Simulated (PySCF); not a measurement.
# CH3CuN2: single-point calculation

System: CH3CuN2 (Cu(NH3)(CN)), SMILES N#[C][Cu]<-[NH3].
Method: B3LYP/def2-SVP, RKS (PySCF 2.14.0).

The geometry comes from this level: GFN2-xTB.

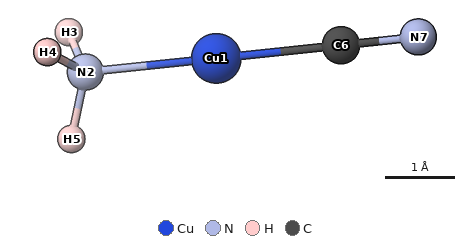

**Figure 1.** The input geometry (ball-and-stick view, seen at a tilt; atoms are numbered from 1 in the order of the input). Sticks mark near contacts.

Input file (job.py):
```python
from pyscf import gto, dft

system = gto.Mole()
system.atom = '''
Cu       0.005550      -0.000110      -0.568410
N       -0.002140      -0.014570       1.389440
H       -0.191990       0.924400       1.736280
H        0.904770      -0.324620       1.735410
H       -0.725230      -0.650040       1.723310
C        0.006490       0.022330      -2.431350
N        0.002560       0.042600      -3.584670
'''
system.max_memory = 1860
system.verbose = 4
system.spin = 0
system.basis = 'def2-svp'
system.build()

calc0 = dft.RKS(system)
calc0.xc = 'b3lyp'
calc0.conv_tol = 1e-10
calc0.grids.level = 4
calc0.kernel()
if not calc0.converged:
    calc0 = calc0.newton().run(calc0.mo_coeff, calc0.mo_occ)

etot = calc0.e_tot
print('E(%s) = %.9f' % ('B3LYP', etot))
```

Launch command:
```bash
OMP_NUM_THREADS=1 python job.py
```

Log:
```
PySCF version 2.14.0

[INPUT] num. atoms = 7
[INPUT] num. electrons = 52
[INPUT] charge = 0
[INPUT] spin (= nelec alpha-beta = 2S) = 0
[INPUT] symmetry False subgroup None
[INPUT] Mole.unit = angstrom
[INPUT] Symbol           X                Y                Z      unit          X                Y                Z       unit  Magmom
[INPUT]  1 Cu     0.005550000000  -0.000110000000  -0.568410000000 AA    0.010487979991  -0.000207869874  -1.074139226464 Bohr   0.0
[INPUT]  2 N     -0.002140000000  -0.014570000000   1.389440000000 AA   -0.004044013907  -0.027533309635   2.625661066516 Bohr   0.0
[INPUT]  3 H     -0.191990000000   0.924400000000   1.736280000000 AA   -0.362808518655   1.746862829548   3.281093675560 Bohr   0.0
[INPUT]  4 H      0.904770000000  -0.324620000000   1.735410000000 AA    1.709767505723  -0.613442894556   3.279449613831 Bohr   0.0
[INPUT]  5 H     -0.725230000000  -0.650040000000   1.723310000000 AA   -1.370486077318  -1.228397570012   3.256583927724 Bohr   0.0
[INPUT]  6 C      0.006490000000   0.022330000000  -2.431350000000 AA    0.012264322548   0.042197584362  -4.594585612961 Bohr   0.0
[INPUT]  7 N      0.002560000000   0.042600000000  -3.584670000000 AA    0.004837698879   0.080502332906  -6.774044546945 Bohr   0.0

nuclear repulsion = 204.815952142866
number of shells = 38
number of NR pGTOs = 166
number of NR cGTOs = 88
basis = def2-svp
ecp = {}

******** <class 'pyscf.dft.rks.RKS'> ********
method = RKS
initial guess = minao
damping factor = 0
level_shift factor = 0
DIIS = <class 'pyscf.scf.diis.CDIIS'>
diis_start_cycle = 1
diis_space = 8
diis_damp = 0
SCF conv_tol = 1e-10
SCF conv_tol_grad = None
SCF max_cycles = 50
direct_scf = True
direct_scf_tol = 1e-13
XC library pyscf.dft.libxc version 7.0.0
    S. Lehtola, C. Steigemann, M. J.T. Oliveira, and M. A.L. Marques.,  SoftwareX 7, 1–5 (2018)
XC functionals = b3lyp
    P. J. Stephens, F. J. Devlin, C. F. Chabalowski, and M. J. Frisch.,  J. Phys. Chem. 98, 11623 (1994)
radial grids:
    Treutler-Ahlrichs [JCP 102, 346 (1995); DOI:10.1063/1.469408] (M4) radial grids

becke partition: Becke, JCP 88, 2547 (1988); DOI:10.1063/1.454033
pruning grids: <function nwchem_prune>
grids dens level: 4
symmetrized grids: False
atomic radii adjust function: <function treutler_atomic_radii_adjust>
small_rho_cutoff = 0
Set gradient conv threshold to 1e-05
Initial guess from minao.
tot grids = 161864
init E= -1789.44323070937
  HOMO = -0.131331513919231  LUMO = -0.0325462178934849  gap/eV = 2.68808
cycle= 1 E= -1788.61419470385  delta_E= 0.829  |g|= 2.77  |ddm|= 3.11
  HOMO = -0.153981463608143  LUMO = -0.0526362127817449  gap/eV = 2.75774
cycle= 2 E= -1780.25636125703  delta_E= 8.36  |g|= 4.67  |ddm|= 8.18
  HOMO = -0.205843310945094  LUMO = -0.146825295826638  gap/eV = 1.60596
cycle= 3 E= -1788.58884005873  delta_E= -8.33  |g|=    2  |ddm|= 8.09
  HOMO = -0.25329339179931  LUMO = -0.0213924547035926  gap/eV = 6.31035
cycle= 4 E= -1789.60844276942  delta_E= -1.02  |g|= 0.472  |ddm|= 1.63
  HOMO = -0.196635236149265  LUMO = -0.0436950233897555  gap/eV = 4.16172
cycle= 5 E= -1789.6175272374  delta_E= -0.00908  |g|= 0.434  |ddm|= 0.947
  HOMO = -0.247011088049763  LUMO = -0.0409367664570075  gap/eV = 5.60757
cycle= 6 E= -1789.66347988964  delta_E= -0.046  |g|= 0.115  |ddm|= 0.437
  HOMO = -0.245127964039786  LUMO = -0.0394198985756242  gap/eV = 5.59760
cycle= 7 E= -1789.66638111566  delta_E= -0.0029  |g|= 0.0353  |ddm|= 0.0804
  HOMO = -0.242634773401437  LUMO = -0.0367238516583299  gap/eV = 5.60312
cycle= 8 E= -1789.66665615868  delta_E= -0.000275  |g|= 0.00979  |ddm|= 0.032
  HOMO = -0.242877037466704  LUMO = -0.0365316305666354  gap/eV = 5.61494
cycle= 9 E= -1789.66668018613  delta_E= -2.4e-05  |g|= 0.00103  |ddm|= 0.00942
  HOMO = -0.2428002604474  LUMO = -0.0365662611940332  gap/eV = 5.61191
cycle= 10 E= -1789.66668033284  delta_E= -1.47e-07  |g|= 0.000493  |ddm|= 0.00105
  HOMO = -0.242853495493751  LUMO = -0.036576036247074  gap/eV = 5.61310
cycle= 11 E= -1789.66668036677  delta_E= -3.39e-08  |g|= 0.000102  |ddm|= 0.000431
  HOMO = -0.242843120901782  LUMO = -0.036582202230286  gap/eV = 5.61265
cycle= 12 E= -1789.66668036985  delta_E= -3.07e-09  |g|= 1.92e-05  |ddm|= 0.000213
  HOMO = -0.242845221205664  LUMO = -0.0365809523281726  gap/eV = 5.61274
cycle= 13 E= -1789.66668036992  delta_E= -6.93e-11  |g|= 1.08e-06  |ddm|= 1.88e-05
  HOMO = -0.242845289592022  LUMO = -0.0365808519863124  gap/eV = 5.61274
```

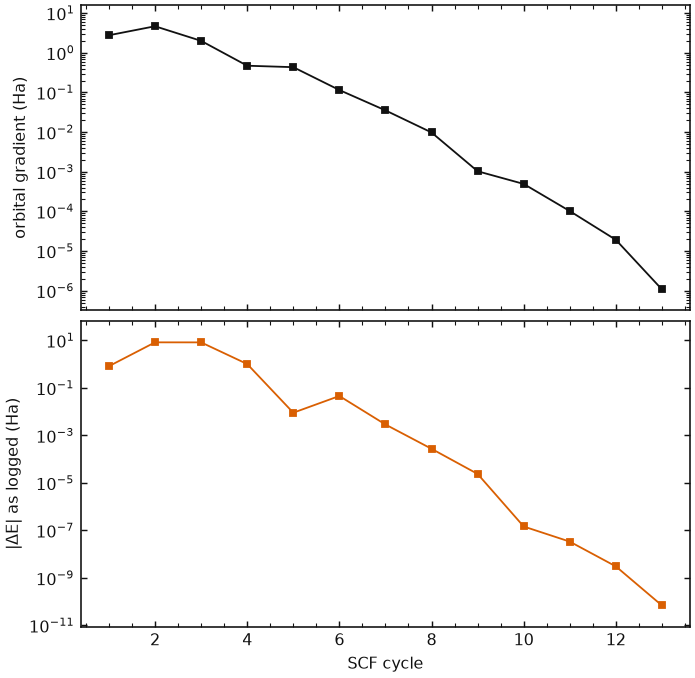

**Figure 2.** Convergence of the self-consistent field: orbital gradient and size of the energy change against the SCF cycle. The residual falls almost steadily, with no more than small rises.

```
Extra cycle  E= -1789.66668036991  delta_E= 3.41e-12  |g|= 1.49e-06  |ddm|= 1.93e-06
converged SCF energy = -1789.66668036991
E(B3LYP) = -1789.666680370
```

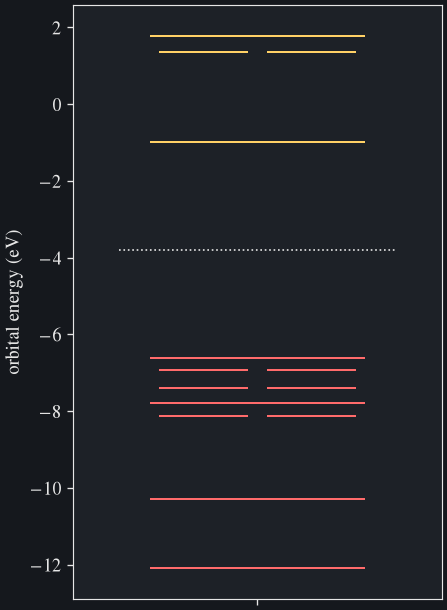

**Figure 3.** Orbital energies near the frontier; the dotted line parts filled from empty levels, and levels within 0.02 eV of each other stand side by side. Highest filled −6.61 eV, lowest empty −1.00 eV, 5.61 eV apart.

Results in brief:

```json
{"quantity": "outcome", "value": "converged"}
{"quantity": "total energy", "value": "−1789.666680 hartree"}
{"quantity": "basis functions", "value": "88"}
{"quantity": "HOMO", "value": "−6.61 eV"}
{"quantity": "LUMO", "value": "−1.00 eV"}
{"quantity": "dipole moment", "value": "10.90 D"}
{"quantity": "hardware", "value": "1 thread of AMD EPYC 7571, 16 GiB of memory available, shared host"}
{"quantity": "wall time", "value": "22 s"}
{"quantity": "peak memory", "value": "0.44 GiB"}
```
